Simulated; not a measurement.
This input was run:

```
crystal:
  lattice:
    - [3.0582672397, 0.0, 0.0]
    - [-1.5291336199, 2.6485371212, 0.0]
    - [0.0, 0.0, 7.0836968909]
  atoms:
    - { symbol: H, position: [0.0, 0.0, 0.0] }
    - { symbol: W, position: [0.6666666667, 0.3333333333, 0.1700331769] }
    - { symbol: W, position: [0.6666666667, 0.3333333333, 0.8299668231] }
    - { symbol: Br, position: [0.0, 0.0, 0.5] }
basis:
  ecutwfc: 420
kpoints:
  mp_grid: { grid: [18, 18, 8] }
  band_path:
    path:
      - [[0.0, 0.0, 0.0], [0.5, 0.0, 0.0], [0.33333333, 0.33333333, 0.0], [0.0, 0.0, 0.0], [0.0, 0.0, 0.5], [0.5, 0.0, 0.5], [0.33333333, 0.33333333, 0.5], [0.0, 0.0, 0.5]]
      - [[0.5, 0.0, 0.5], [0.5, 0.0, 0.0]]
      - [[0.33333333, 0.33333333, 0.5], [0.33333333, 0.33333333, 0.0]]
    npoints: 14
hamiltonian:
  xc: pbe
scf:
  occupations: { method: gaussian, width: 0.1 }
  n_extra_bands: 10
output:
  forces: true
  stress: true
  eigenvalues: true
  populations: true
  dos: { projected: true, de: 0.02, nscf_kmesh: { grid: [22, 22, 10] } }
  bader: true
  write_density: true
  write_potential: true
  elf: true
  volumetric_format: npy
```

Run as:
```bash
dft run input.yaml --threads 1 --pin off --max-ram 2560MiB --backend cpu --events-out ev --progress --plain --runs-dir out
```

What will the band structure and density of states look like? The path is Γ–M–K–Γ–A–L–H–A|L–M|H–K.

A metal: 2 bands cross the Fermi level along this path. The last band that the electron count would fill rises to 0.66 eV above the Fermi level at M, leaving holes there, and the next band dips to 0.47 eV below it between Γ and M, holding electrons: an overlap of 1.13 eV. The density of states at the Fermi level is about 3.2 per eV and cell (mean within 0.25 eV), or 0.79 per atom. By projected weight, the states within 0.3 eV of the Fermi level are W (90 %).

The structure is an invented one, so it need not be a known or stable phase. Spin-orbit coupling is left out, which matters for W.

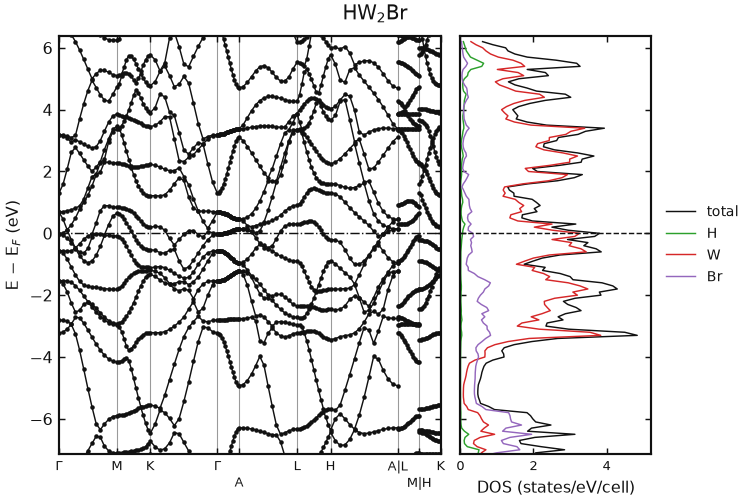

Band structure and density of states. Energies are counted from the Fermi level. The partial curves are projected on Löwdin-orthogonalised atomic shells.

Run time: the PBE single point behind this (4 atoms in its input) took 81 s of wall time on one thread of Intel Xeon Platinum 8488C (Sapphire Rapids), with a peak memory of 0.63 GiB. The host was shared, and the program was a development build.
